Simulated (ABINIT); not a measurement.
# Cu2O (Cuprite): G0W0 with ABINIT, start to end

Wanted: ground state, empty states, screening and self-energy for Cu2O (Cuprite).

Method: LDA and many-body steps on it, plane waves, in ABINIT 10.8.3.

The database entry behind the starting cell differs from later determinations by our own check (0.1 to 0.3 % short, probably kX units), so it need not match the best structure at ambient conditions.

## Step 1: The starting structure

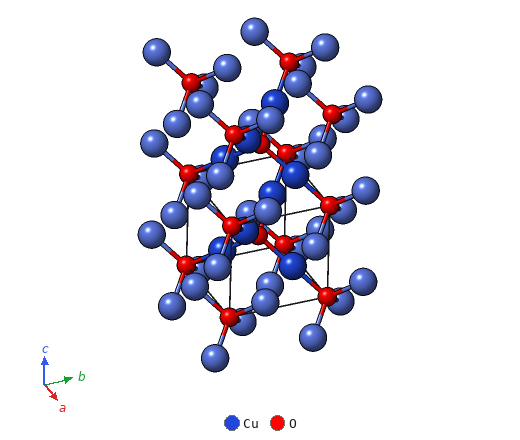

The starting structure, seen slightly off an axis (copper blue, oxygen red). 1×1×2 cells are drawn. Some periodic images of atoms are drawn too.

As a file:

```cif
data_structure
_symmetry_space_group_name_H-M 'Pn-3m:1'
_symmetry_Int_Tables_number 224
_cell_length_a 4.2600
_cell_length_b 4.2600
_cell_length_c 4.2600
_cell_angle_alpha 90.000
_cell_angle_beta 90.000
_cell_angle_gamma 90.000
_cell_volume 77.31
loop_
_atom_site_label
_atom_site_type_symbol
_atom_site_symmetry_multiplicity
_atom_site_Wyckoff_symbol
_atom_site_fract_x
_atom_site_fract_y
_atom_site_fract_z
_atom_site_occupancy
Cu1 Cu 4 b 0.25000 0.25000 0.25000 1
O1 O 2 a 0.00000 0.00000 0.00000 1
```

The cell and positions come from the Crystallography Open Database and are kept as given unless a step says otherwise.

## Step 2: Ground state

This step: ABINIT 10.8.3; DFT, LDA, plane waves, norm-conserving pseudopotentials.

The ground-state density comes first.

File run.abi:

```
acell 3*1.0 Angstrom
rprim 
  4.260000000000 0.000000000000 0.000000000000
  0.000000000000 4.260000000000 0.000000000000
  0.000000000000 0.000000000000 4.260000000000
ntypat 2
znucl 29 8
natom 6
typat 1 1 1 1 2 2
xred 
  0.250000000000 0.250000000000 0.250000000000
  0.250000000000 0.750000000000 0.750000000000
  0.750000000000 0.750000000000 0.250000000000
  0.750000000000 0.250000000000 0.750000000000
  0.000000000000 0.000000000000 0.000000000000
  0.500000000000 0.500000000000 0.500000000000
pp_dirpath "pseudos"
pseudos "Cu.upf, O.upf"
ecut 38
ngkpt 6 6 6
nshiftk 1
shiftk 0 0 0
kptopt 1
chksymbreak 0
nband 51
occopt 1
tolvrs 1e-10
nstep 60
prtwf 0
optforces 0
optstress 0
indata_prefix "in"
outdata_prefix "out"
tmpdata_prefix "tmp"
```

The run is started by

```sh
> OMP_NUM_THREADS=1 mpirun -n 4 abinit run.abi > log
```

Numbers of over 12 decimals in the logs are rounded to 6 here.

Log:

```text
.Version 10.8.3 of ABINIT. v10.8.2 released Aug 2026.

 Symmetries : space group Pn -3 m (#224); Bravais cP (primitive cubic)
================================================================================
 Values of the parameters that define the memory need of the present run
     intxc =       0    ionmov =       0      iscf =       7    lmnmax =       6
     lnmax =       6     mgfft =      48  mpssoang =       3    mqgrid =    3001
     natom =       6  nloc_mem =       1    nspden =       1   nspinor =       1
    nsppol =       1      nsym =      48    n1xccc =    2501    ntypat =       2
    occopt =       1   xclevel =       1
-    mband =          51        mffmem =           1         mkmem =           5
       mpw =        5868          nfft =      110592          nkpt =          20
================================================================================
  Rough estimation (10% accuracy) of disk space for files :
================================================================================

--------------------------------------------------------------------------------
------------- Echo of variables that govern the present computation ------------
--------------------------------------------------------------------------------
 -outvars: echo values of preprocessed input variables --------
            acell      1.8897261259E+00  1.8897261259E+00  1.8897261259E+00 Bohr

      chksymbreak           0
             ecut      3.80000000E+01 Hartree
-          fftalg         312

              ixc       -1012
              kpt      0.00000000E+00  0.00000000E+00  0.00000000E+00
                       1.66666667E-01  0.00000000E+00  0.00000000E+00
                       3.33333333E-01  0.00000000E+00  0.00000000E+00
                       5.00000000E-01  0.00000000E+00  0.00000000E+00
                       1.66666667E-01  1.66666667E-01  0.00000000E+00
                       3.33333333E-01  1.66666667E-01  0.00000000E+00
                       5.00000000E-01  1.66666667E-01  0.00000000E+00
                       3.33333333E-01  3.33333333E-01  0.00000000E+00
                       5.00000000E-01  3.33333333E-01  0.00000000E+00
   [... 9 further rows ...]
                       5.00000000E-01  5.00000000E-01  3.33333333E-01
                       5.00000000E-01  5.00000000E-01  5.00000000E-01
         kptrlatt        6    0    0      0    6    0      0    0    6
          kptrlen      4.83013998E+01
P           mkmem           5
            natom           6
            nband          51
            ngfft          48      48      48
             nkpt          20
            nstep          60
             nsym          48
           ntypat           2
              occ      2.000000  2.000000  2.000000  2.000000  2.000000  2.000000
                       2.000000  2.000000  2.000000  2.000000  2.000000  2.000000
                       2.000000  2.000000  2.000000  2.000000  2.000000  2.000000
                       2.000000  2.000000  2.000000  2.000000  2.000000  2.000000
                       2.000000  2.000000  2.000000  2.000000  2.000000  2.000000
                       2.000000  2.000000  2.000000  2.000000  2.000000  2.000000
                       2.000000  2.000000  2.000000  2.000000  2.000000  2.000000
                       2.000000  2.000000  0.000000  0.000000  0.000000  0.000000
[...]
optforces           0
        optstress           0
            prtwf           0
            rprim      4.2600000000E+00  0.0000000000E+00  0.0000000000E+00
[...]
spgroup         224

           tolvrs      1.00000000E-10

             xred      2.5000000000E-01  2.5000000000E-01  2.5000000000E-01
[...]
znucl       29.00000    8.00000

================================================================================

 chkinp: Checking input parameters for consistency.

================================================================================
== DATASET  1 ==================================================================
-   mpi_nproc: 4, omp_nthreads: 1 (-1 if OMP is not activated)

--- !DatasetInfo
iteration_state: {dtset: 1, }
dimensions: {natom: 6, nkpt: 20, mband: 51, nsppol: 1, nspinor: 1, nspden: 1, mpw: 5868, }
cutoff_energies: {ecut:  38.0, pawecutdg:  -1.0, }
electrons: {nelect:   8.80000000E+01, charge:   0.00000000E+00, occopt:   1.00000000E+00, tsmear:   1.00000000E-02, }

 Real(R)+Recip(G) space primitive vectors, cartesian coordinates (Bohr,Bohr^-1):
 R(1)=  8.0502333  0.0000000  0.0000000  G(1)=  0.1242200  0.0000000  0.0000000
 R(2)=  0.0000000  8.0502333  0.0000000  G(2)=  0.0000000  0.1242200  0.0000000
 R(3)=  0.0000000  0.0000000  8.0502333  G(3)=  0.0000000  0.0000000  0.1242200
 Unit cell volume ucvol=  5.2170548E+02 bohr^3
 Angles (23,13,12)=  9.00000000E+01  9.00000000E+01  9.00000000E+01 degrees

 getcut: wavevector=  0.0000  0.0000  0.0000  ngfft=  48  48  48
         ecut(hartree)=     38.000   => boxcut(ratio)=   2.14870

--- Pseudopotential description ------------------------------------------------
- Cu Generated using ONCVPSP code by D. R. Hamann
- 29.00000  19.00000  180309                  znucl, zion, pspdat
12 -1012 2 -1 1456                            pspcod,pspxc,lmax,lloc,mmax
     nproj     2     2     2
  pspatm : epsatm=   21.75811831
         --- l  ekb(1:nproj) -->
[...]
pspatm: atomic psp has been read  and splines computed

- O Generated using ONCVPSP code by D. R. Hamann
-  8.00000   6.00000  201201                  znucl, zion, pspdat
12 -1012 2 -1 926                             pspcod,pspxc,lmax,lloc,mmax
     nproj     2     2     1
  pspatm : epsatm=    6.27558587
         --- l  ekb(1:nproj) -->
[...]
2   -1.033686
 pspatm: atomic psp has been read  and splines computed

   8.76336076E+03                                ecore*ucvol(ha*bohr**3)
--------------------------------------------------------------------------------

_setup2: Arith. and geom. avg. npw (full set) are    5836.662    5836.634

================================================================================

--- !BeginCycle
iteration_state: {dtset: 1, }
solver: {iscf: 7, nstep: 60, nline: 4, wfoptalg: 0, }
tolerances: {tolvrs: 1.00E-10, }

     iter   Etot(hartree)      deltaE(h)  residm     vres2
 ETOT  1  -784.14639239281    -7.841E+02 3.259E-01 9.861E+03
 ETOT  2  -782.04299553574     2.103E+00 1.081E-01 2.921E+04
 ETOT  3  -789.81739263727    -7.774E+00 1.300E-01 2.800E+03
 ETOT  4  -790.23134401585    -4.140E-01 4.800E-02 1.651E+03
 ETOT  5  -790.53440186228    -3.031E-01 3.593E-03 6.741E+02
 ETOT  6  -790.73964943487    -2.052E-01 1.744E-03 7.631E+01
 ETOT  7  -790.76195114226    -2.230E-02 7.934E-04 1.218E+01
 ETOT  8  -790.76639522839    -4.444E-03 5.165E-04 2.396E-01
 ETOT  9  -790.76648162721    -8.640E-05 6.415E-04 1.507E-02
 ETOT 10  -790.76648638623    -4.759E-06 3.068E-04 1.041E-03
 ETOT 11  -790.76648674000    -3.538E-07 4.627E-04 3.888E-05
 ETOT 12  -790.76648675207    -1.207E-08 3.666E-04 5.637E-06
 ETOT 13  -790.76648675405    -1.977E-09 4.995E-04 9.629E-08
 ETOT 14  -790.76648675411    -6.116E-11 2.879E-04 7.185E-11

 At SCF step   14       vres2   =  7.18E-11 < tolvrs=  1.00E-10 =>converged.

--- !ResultsGS
iteration_state: {dtset: 1, }
comment   : Summary of ground state results
lattice_vectors:
- [  8.0502333,   0.0000000,   0.0000000, ]
- [  0.0000000,   8.0502333,   0.0000000, ]
- [  0.0000000,   0.0000000,   8.0502333, ]
lattice_lengths: [   8.05023,    8.05023,    8.05023, ]
lattice_angles: [ 90.000,  90.000,  90.000, ] # degrees, (23, 13, 12)
lattice_volume:   5.2170548E+02
convergence: {deltae: -6.116E-11, res2:  7.185E-11, residm:  2.879E-04, diffor:  0.000E+00, }
etotal    :  -7.90766487E+02
entropy   :   0.00000000E+00
fermie    :   2.10374733E-01
cartesian_stress_tensor: null
pressure_GPa: null
xred      :
- [  2.5000E-01,   2.5000E-01,   2.5000E-01, Cu]
- [  2.5000E-01,   7.5000E-01,   7.5000E-01, Cu]
- [  7.5000E-01,   7.5000E-01,   2.5000E-01, Cu]
- [  7.5000E-01,   2.5000E-01,   7.5000E-01, Cu]
- [  0.0000E+00,   0.0000E+00,   0.0000E+00,  O]
- [  5.0000E-01,   5.0000E-01,   5.0000E-01,  O]
cartesian_forces: null
force_length_stats: {min: null, max: null, mean: null, }

 Integrated electronic density in atomic spheres:
 ------------------------------------------------
 Atom  Sphere_radius  Integrated_density
[...]
================================================================================

 ----iterations are completed or convergence reached----

 Mean square residual over all n,k,spin=   57.627E-08; max=  28.793E-05
 reduced coordinates (array xred) for    6 atoms
[...]
0.750000000000      0.750000000000      0.250000000000
       0.750000000000      0.250000000000      0.750000000000
       0.000000000000      0.000000000000      0.000000000000
       0.500000000000      0.500000000000      0.500000000000
 rms dE/dt=  0.0000E+00; max dE/dt=  0.0000E+00; dE/dt below (all hartree)
    1       0.000000000000      0.000000000000      0.000000000000
    2       0.000000000000      0.000000000000      0.000000000000
    3       0.000000000000      0.000000000000      0.000000000000
    4       0.000000000000      0.000000000000      0.000000000000
    5       0.000000000000      0.000000000000      0.000000000000
    6       0.000000000000      0.000000000000      0.000000000000

 cartesian coordinates (angstrom) at end:
    1      1.065000     1.065000     1.065000
    2      1.065000     3.195000     3.195000
    3      3.195000     3.195000     1.065000
    4      3.195000     1.065000     3.195000
    5      0.000000     0.000000     0.000000
    6      2.130000     2.130000     2.130000
 length scales=  1.889726125908  1.889726125908  1.889726125908 bohr
              =  1.000000000000  1.000000000000  1.000000000000 angstroms
 prteigrs : about to open file out_EIG
 Fermi (or HOMO) energy (hartree) =   0.21037   Average Vxc (hartree)=  -0.43992
 Eigenvalues (hartree) for nkpt=  20  k points:
 kpt#   1, nband= 51, wtk=  0.00463, kpt=  0.0000  0.0000  0.0000 (reduced coord)
  -3.87814   -3.87807   -3.87807   -3.87807   -2.33609   -2.33557   -2.33557   -2.33557
  -2.32558   -2.32558   -2.32526   -2.32526   -2.32526   -2.32522   -2.32522   -2.32522
  -0.52083   -0.49142   -0.06064   -0.06064   -0.06064    0.02981    0.03038    0.03038
   0.03038    0.10086    0.10086    0.10394    0.10394    0.10394    0.13859    0.13859
   0.14242    0.14242    0.14242    0.14741    0.14741    0.14741    0.15692    0.15692
   0.15692    0.21037    0.21037    0.21037    0.22904    0.25425    0.25425    0.49766
   0.49766    0.49766    0.54945
 prteigrs : prtvol=0 or 1, do not print more k-points.

--- !EnergyTerms
iteration_state     : {dtset: 1, }
comment             : Components of total free energy in Hartree
kinetic             :  3.70169259122560E+02
hartree             :  2.78384557551783E+02
xc                  : -1.00265602295493E+02
Ewald energy        : -4.50188719933663E+02
psp_core            :  1.67975248079949E+01
local_psp           : -7.65600981421482E+02
non_local_psp       : -1.40062524585810E+02
total_energy        : -7.90766486754111E+02
total_energy_eV     : -2.15178523014435E+04
band_energy         : -8.36920229373787E+01

== END DATASET(S) ==============================================================
================================================================================

 -outvars: echo values of variables after computation  --------
           etotal     -7.9076648675E+02
            nband          51
             nkpt          20
          spgroup         224
 [... the other variables as echoed above ...]

 Calculation completed.
```

Elapsed: 71 s, on 4 MPI ranks of Arm Neoverse V2, shared host; peak memory 0.42 GiB.

This step gave:

- total energy: -21517.8523 eV
- gap: 0.5080 eV
- k of the valence top: 0, 0, 0
- k of the conduction bottom: 0, 0, 0
- least direct gap: 0.5080 eV

The gap is direct, at Γ.

[end of part 1 of 3]

[Paths, hosts, dates, memory and timing lines, banners, echoed tables and standing remarks are left out of the program output.]

[Logs are printed without paths, hosts, clocks, repeated set-up lines and the standing remarks that a program may print on its own settings, such as how far it seeks lower states.]

[Runs of the session that timed out or met a known fault of the program may be left out.]

[Hosts, paths, dates, database ids (printed as entryN), source tags and the programs' standing remarks are cut or masked in the printed files.]

[G0W0 gaps are taken among the corrected bands and points alone; a level outside them can change the order at an edge.]

[Where the unnamed code stands beside ABINIT at settings called matched, ABINIT's density can come from a denser mesh and the files from another edition; pairs whose starting gaps differed by over 0.03 eV were left out, so agreement reads better than it is.]
